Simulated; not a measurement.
## Run report: Bi, field-gradient calculation

Bi (2 atoms in the cell), computed with DFT, PBEsol, PAW with the program's default frozen-core files, scalar-relativistic, no spin polarisation.

The structure derives from an entry of the Crystallography Open Database. It belongs to a series of runs on one base structure; here: equal xy, yz and zx shear strains of -2 %, PAW files. Figures and captions count atoms from 1; the log counts them from 0 in places.

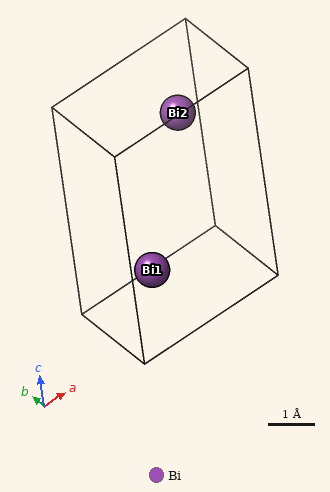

Fig. 1: The input geometry (ball-and-stick view of the reduced cell, seen slightly off an axis; atoms are numbered from 1 in the order of the input). An atom can appear more than once, as a periodic image. Near neighbours in the periodic cell (some may lie outside the picture): Bi has 3 Bi at 3.04 to 3.09 Å.

### Input file
```yaml
crystal:
  lattice:
    - [2.2203365086, 1.2500469794, 3.9181468334]
    - [-2.3256628482, 1.295506973, 3.963606827]
    - [-0.0132936605, -2.6641739523, 3.9802463395]
  atoms:
    - { symbol: Bi, position: [0.23389, 0.23389, 0.23389] }
    - { symbol: Bi, position: [0.76611, 0.76611, 0.76611] }
kpoints:
  mp_grid: { grid: [10, 10, 10] }
scf:
  occupations: { method: fermi_dirac, width: 0.03 }
hamiltonian:
  xc: pbesol
  pseudopotentials: { kind: paw }
output:
  forces: true
  stress: true
  eigenvalues: true
  efg: { contact_densities: true }
  write_density: true
  write_potential: true
  elf: true
  volumetric_format: npy
```

Run on 1 thread of Arm Neoverse V2, 24 GiB of memory available, shared host.

Command:
```bash
dft run input.yaml --threads 1 --pin off --max-ram 3072MiB --backend cpu --events-out ev --progress --plain --runs-dir out
```

### The program's output
```
Bi: output.efg is read without spin–orbit coupling, which moves field gradients at and beside such atoms by some per cent and up to a factor of two; PAW files take it under magnetization.noncollinear and magnetization.spin_orbit
Engine: dft, aarch64-unknown-linux-gnu
Pseudopotentials: kind: paw
Pseudopotential: Bi, paw, valence charge 15, recommended cutoff 420 eV (normal), Bi.paw
Functional definition: PBEsol
  exchange = pbesol_x
  correlation = pbesol_c
Crystal: 2 atoms, lattice volume = 70.745 Å³
Basis set: ecut = 420 eV, 1371 PW (Γ), exchange–correlation on 64×64×72 points (8 copies of the dense FFT grid, shifted against one another)
Bands: 19, of which v1, the nominal top of the filled ones, is band 15 counted from 1 (14 counted from 0)
Symmetry: 2 space group operations
Space group: P-1 (ITA 2), of the structure as read, at distance tolerance 4.1e-5 Å
k-points: 504 of 1000
Non-local potential: Bi, projectors of the file, l = 0: 2, l = 1: 2, l = 2: 2, l = 3: 2
PAW form: soft (Blöchl's): semilocal exchange-correlation on the pseudo side does not see the compensation charge
PAW frozen core: Bi, regenerated for the run's functional, and the local potential with it (the file was generated under x = pbe(κ = 0.804, μ = 0.2195149727645171), c = pbe(β = 0.06672455060314922))
PAW one-centre angular grid: Bi, 590 points (default); XC on 64 Gauss nodes
Initial density: superposition of atomic densities (neutral atoms: chi_scale 0, normalization atom), corrected by the library's trained network
Initial wavefunctions: pseudopotential atomic-orbital guess
Functional: x = pbesol(κ = 0.804, μ = 0.12345679012345678), c = pbesol(β = 0.046)
SCF iter   1: F=—  HF=-24483.994191 eV  |F-HF|=—  |Δ(HF+E_count)|=         —  Δρ=1.71e-3  dr2=2.62e-3  ethr=1.77e-3  ⟨swp⟩=6.5  Hψ=48597  notcnv=0
preconditioner: auto → Kerker (q_TF=auto, 2.365 Å⁻¹)  [metal: Δε(μ)=0.030 eV  Ē_g=20.233 eV  σ=0.030 eV  W_gap=0.23  n_scr=14 (ndim 8)  ℏωp=24.2 eV  f_vac=0.003  D(μ)=0.23/eV (n_scr^D=0)]
SCF iter   2: F=—  HF=-24483.993003 eV  |F-HF|=—  |Δ(HF+E_count)|=   1.19e-3  Δρ=1.05e-3  dr2=1.08e-3  ethr=8.75e-6  ⟨swp⟩=2.8  Hψ=22726  notcnv=0
SCF iter   3: F=—  HF=-24483.992765 eV  |F-HF|=—  |Δ(HF+E_count)|=   2.38e-4  Δρ=3.49e-4  dr2=8.36e-5  ethr=3.61e-6  ⟨swp⟩=2.0  Hψ=17140  notcnv=0
SCF iter   4: F=—  HF=-24483.992752 eV  |F-HF|=—  |Δ(HF+E_count)|=   1.24e-5  Δρ=1.44e-4  dr2=3.08e-5  ethr=2.79e-7  ⟨swp⟩=2.0  Hψ=17119  notcnv=0
SCF iter   5: F=—  HF=-24483.992749 eV  |F-HF|=—  |Δ(HF+E_count)|=   3.18e-6  Δρ=5.62e-5  dr2=3.38e-6  ethr=1.03e-7  ⟨swp⟩=2.2  Hψ=12059  notcnv=0
SCF iter   6: F=—  HF=-24483.992749 eV  |F-HF|=—  |Δ(HF+E_count)|=   1.10e-7  Δρ=1.11e-5  dr2=1.27e-7  ethr=1.13e-8  ⟨swp⟩=3.0  Hψ=17162  notcnv=0
SCF iter   7: F=-24483.992749 eV  HF=-24483.992749 eV  |F-HF|=7.09e-10  |Δ(HF+E_count)|=   4.28e-8  Δρ=2.48e-6  dr2=6.75e-9  ethr=3.33e-10  ⟨swp⟩=10.0  Hψ=70299  notcnv=0
SCF 1 converged in 7 iterations: F = -24483.992749 eV  dr2 = 6.75e-9
  greatest PAW one-centre occupation: 0.987 electrons in one spin orbital (limit 2), on the Bi atom at site 1 (counted from 0), in its partial waves of l = 2
SCF converged after 7 iterations
Free energy (F): -24483.992749 eV
Harris-Foulkes:  -24483.992749 eV  (|F-HF|=7.09e-10)
Internal energy: -24483.992076 eV  (E = F + TS)
E sigma→0 (E₀):  -24483.992413 eV
Entropy (-TS):   -0.000673 eV (-0.337 meV/atom)
Fermi energy:    9.438776 eV
--- Per-component energies (eV) ---
  E_band       = -223.660552
  E_kinetic    = 605.260659
  E_local      = -3126.256442  (includes V_loc(G=0)·N_el)
  E_nonlocal   = 1122.942846
  E_hartree    = 1018.375003
  E_xc         = -300.015913
  E_vxc        = -287.662107  (∫ρ·V_xc dr)
  E_paw        = -21019.235004  (= ΣΔE_a)
  E_vpaw       = -574.696192  (= ΣTr[D̂ρ^β])
  E_aug_tail   = -0.000929  (compensation charges beyond the density's cutoff)
  E_ewald      = -2785.241801
  E_core_change = 0.179504  (= ΣΔE_core)
  E_smearing   = -0.000673  (= −TS)
  E_closure    = 0.000000  (closes the sum)
  Σ components = -24483.992749   (vs F -24483.992749, Δ=0.00e0)
--- Forces (eV/Å), atoms counted from 1 ---
  atom   1  Bi     0.05335828     0.11958340     0.11302577
  atom   2  Bi    -0.05335828    -0.11958340    -0.11302577
  max |Σ_I F_I| component: 0.00e0 eV/Å
--- Stress (GPa, compression-positive) ---
       -1.105628       0.159231       0.425835
        0.159231      -0.176467       0.899129
        0.425835       0.899129      -0.565953
  P = ⅓ Tr σ = -0.6160 GPa (-6.160 kbar)
--- PAW observables at the nuclei: V_zz in 10²¹ V/m², potentials from the cell's mean, atoms counted from 1 ---
  atom   1  Bi V_zz =    -4.746879   η = 0.2588   by run symmetry: allowed
            electrostatic potential = -17830.598489 V   contact ρ = 17883883.568168 e/Å³
  atom   2  Bi V_zz =    -4.746879   η = 0.2588   by run symmetry: allowed
            electrostatic potential = -17830.598489 V   contact ρ = 17883883.568168 e/Å³
--- Band table (eV; the first three rows and the last of 504) ---
  k-point 0: bands = ["-13.3971", "-13.3780", "-13.2389", "-13.2344", "-13.2173", "-13.0527", "-13.0421", "-13.0378", "-12.9271", "-12.9107", "-3.5909", "2.0020", "7.9766", "8.1450", "8.4391", "11.9380", "12.2878", "12.5875", "15.0480"]
  k-point 1: bands = ["-13.3878", "-13.3711", "-13.2340", "-13.2296", "-13.2134", "-13.0563", "-13.0461", "-13.0427", "-12.9343", "-12.9210", "-3.4978", "1.7817", "7.9943", "8.2023", "8.4053", "11.7296", "12.0538", "12.2217", "14.6346"]
  k-point 2: bands = ["-13.3608", "-13.3518", "-13.2229", "-13.2147", "-13.2004", "-13.0703", "-13.0571", "-13.0542", "-12.9549", "-12.9495", "-3.2215", "1.1938", "8.0305", "8.3335", "8.3698", "10.9924", "11.5704", "11.6545", "14.4945"]
  k-point 503: bands = ["-13.3043", "-13.2928", "-13.2045", "-13.1983", "-13.1793", "-13.0878", "-13.0688", "-13.0667", "-13.0210", "-13.0143", "-2.3713", "-0.4198", "8.5131", "8.8173", "8.9316", "10.1268", "10.2044", "10.2077", "16.3803"]
```

### File rho_z.tsv
```
# z_ang	rho[e/angstrom^3]
# format = dft-planar-average/11
# lattice	2.220336509	1.250046979	3.918146833
# lattice	-2.325662848	1.295506973	3.963606827
# lattice	-0.013293661	-2.664173952	3.980246339
# sites	2
# site	83	-0.027744032	-0.027744032	2.774403180
# site	83	-0.090875968	-0.090875968	9.087596820
0.000000	2.503586e-1
0.133045	2.644819e-1
0.266089	3.050469e-1
0.399134	3.661325e-1
0.532179	4.381855e-1
0.665224	5.105945e-1
0.798268	5.739078e-1
0.931313	6.203234e-1
1.064358	6.434477e-1
1.197402	6.392780e-1
1.330447	6.081813e-1
1.463492	5.545987e-1
1.596537	4.849065e-1
1.729581	4.068617e-1
1.862626	3.296442e-1
1.995671	2.630902e-1
2.128715	2.159394e-1
2.261760	1.911710e-1
2.394805	1.841865e-1
2.527850	1.911710e-1
2.660894	2.159394e-1
2.793939	2.630902e-1
2.926984	3.296442e-1
3.060028	4.068617e-1
3.193073	4.849065e-1
3.326118	5.545987e-1
3.459163	6.081813e-1
3.592207	6.392780e-1
3.725252	6.434477e-1
3.858297	6.203234e-1
3.991341	5.739078e-1
4.124386	5.105945e-1
4.257431	4.381855e-1
4.390476	3.661325e-1
4.523520	3.050469e-1
4.656565	2.644819e-1
```

### File v_z.tsv
```
# z_ang	v_es[eV]	v_tot[eV]
# format = dft-planar-average/11
# xc	pbesol
# density_cutoff_ev	1680
# datasets	Bi=:simpson_from_first_knot:soft:shift=-1419528
# lattice	2.220336509	1.250046979	3.918146833
# lattice	-2.325662848	1.295506973	3.963606827
# lattice	-0.013293661	-2.664173952	3.980246339
# sites	2
# site	83	-0.027744032	-0.027744032	2.774403180
# site	83	-0.090875968	-0.090875968	9.087596820
0.000000	6.781266e0	-2.643547e0
0.133045	6.523560e0	-2.932509e0
0.266089	5.791988e0	-3.741836e0
0.399134	4.720758e0	-4.907956e0
0.532179	3.512171e0	-6.208511e0
0.665224	2.368223e0	-7.429064e0
0.798268	1.438558e0	-8.411780e0
0.931313	8.123175e-1	-9.064258e0
1.064358	5.286751e-1	-9.342015e0
1.197402	5.986537e-1	-9.227252e0
1.330447	1.025779e0	-8.718400e0
1.463492	1.803919e0	-7.829565e0
1.596537	2.895070e0	-6.603655e0
1.729581	4.209303e0	-5.133791e0
1.862626	5.597103e0	-3.573826e0
1.995671	6.866755e0	-2.124797e0
2.128715	7.842691e0	-9.860154e-1
2.261760	8.427652e0	-2.881293e-1
2.394805	8.617457e0	-5.850393e-2
2.527850	8.427652e0	-2.881293e-1
2.660894	7.842691e0	-9.860154e-1
2.793939	6.866755e0	-2.124797e0
2.926984	5.597103e0	-3.573826e0
3.060028	4.209303e0	-5.133791e0
3.193073	2.895070e0	-6.603655e0
3.326118	1.803919e0	-7.829565e0
3.459163	1.025779e0	-8.718400e0
3.592207	5.986537e-1	-9.227252e0
3.725252	5.286751e-1	-9.342015e0
3.858297	8.123175e-1	-9.064258e0
3.991341	1.438558e0	-8.411780e0
4.124386	2.368223e0	-7.429064e0
4.257431	3.512171e0	-6.208511e0
4.390476	4.720758e0	-4.907956e0
4.523520	5.791988e0	-3.741836e0
4.656565	6.523560e0	-2.932509e0
```

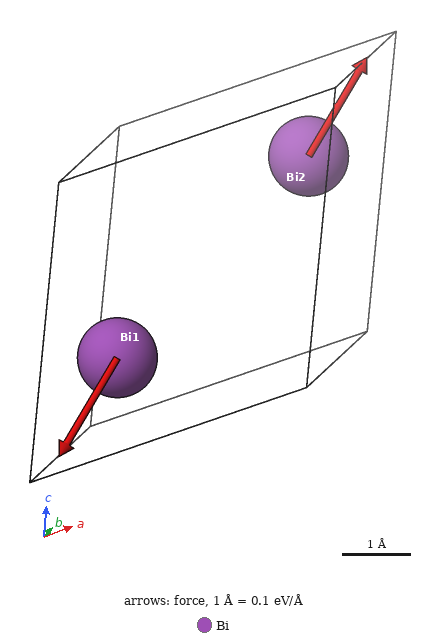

Fig. 2: Forces on the atoms as red arrows (ball-and-stick view of the reduced cell, seen slightly off an axis; atoms are numbered from 1 in the order of the input). The largest act on Bi1, Bi2 (0.17 eV/Å). The geometry is not a stationary point of this energy.

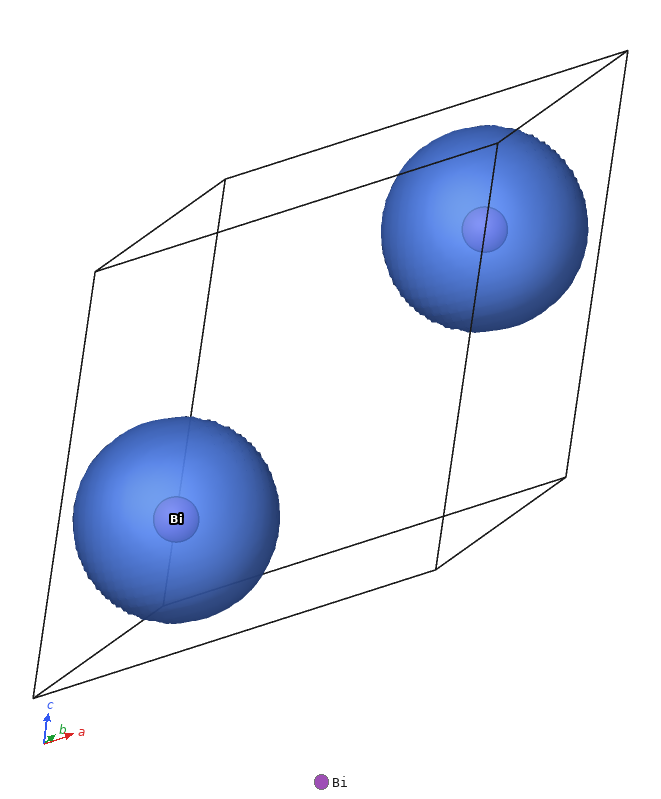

Fig. 3: Isosurface of the valence pseudo-density at 0.5 e/Å³ (blue), seen slightly off an axis. Sticks mark near contacts. The outline is the cell set on symmetry axes. At this value the density breaks into separate islands; it holds about 75 % of the electrons treated as valence (semicore included). It is pinched off along the Bi–Bi (3.04 Å) and Bi–Bi (3.09 Å) contacts. On the grid the lowest density along these lines, outside the cores, is 0.3 e/Å³ (Bi–Bi, 3.04 Å) and 0.28 e/Å³ (Bi–Bi, 3.09 Å). The fields are those of the smooth PAW valence density.

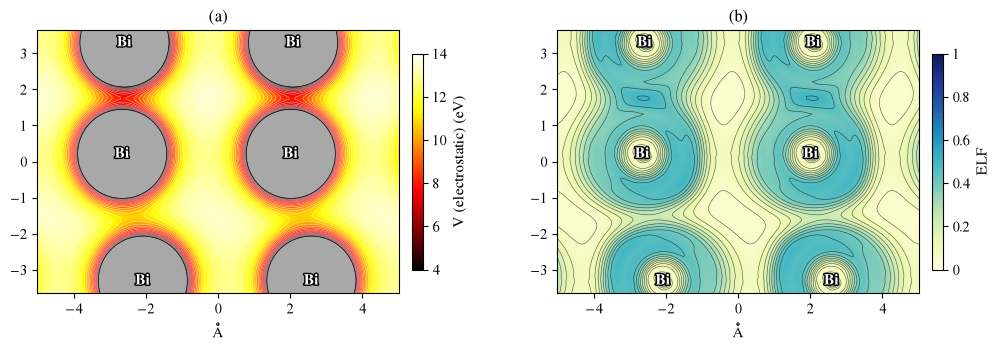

Fig. 4: (a) electrostatic potential energy of an electron; (b) ELF on the (11̄0) plane of the conventional cell. Grey discs, where drawn, cover atomic cores. Outside the cores the potential energy rises away from the atoms and is highest about 2.8 Å from the nearest atoms; outside the discs it spans about 9 eV, and its zero is arbitrary.

### Summary

| quantity | value |
| --- | --- |
| outcome | converged |
| space group (tolerance 0.01 Å) | P-1 (2) |
| electrons treated | 30 |
| free energy | −24483.9927 eV |
| Fermi energy | 9.439 eV |
| pressure | −0.62 GPa |
| field gradient V_zz (10²¹ V/m²) | Bi −4.75, Bi −4.75 |
| largest force (length of the vector) | 0.173 eV/Å |
| wall time | 44 s |
| peak memory | 0.74 GiB |

### Notes

Warnings of the run: the field gradients leave out spin–orbit coupling. Spin–orbit coupling is left out, which matters for Bi.
